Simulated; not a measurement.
# TiSe seen along its three axes

TiSe (space group P6₃/mmc, No. 194), with a = 3.359 Å and c = 6.751 Å. The picture shows the structure after relaxing cell and atoms with PBEsol.

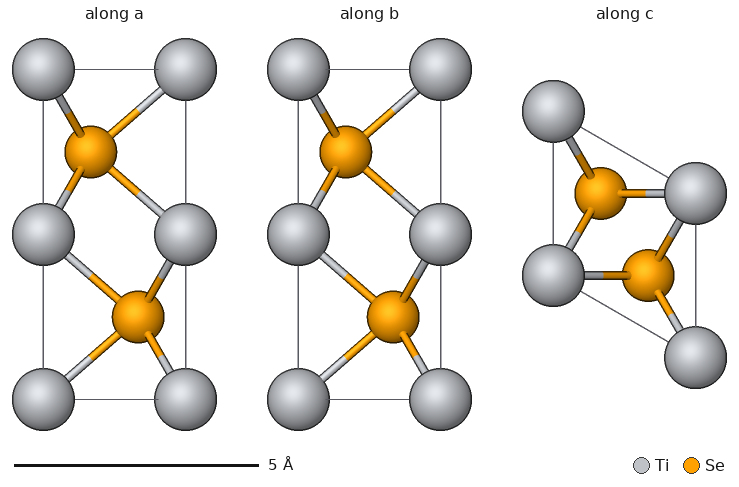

Down c the outline of the cell is a rhombus with angles of 60° and 120°, 3.36 Å on a side. The other two views show the cell's height c = 6.75 Å.

Atoms that lie behind one another merge in such a view: the 14 balls drawn show at 8 places down a, 8 places down b and 6 places down c.

Cost of the run (cell relaxation, PBEsol, TiSe, 4 atoms, k-mesh 9×9×5, cutoff 420 eV): 22 s of wall time on 4 threads of Arm Neoverse N1, shared host.
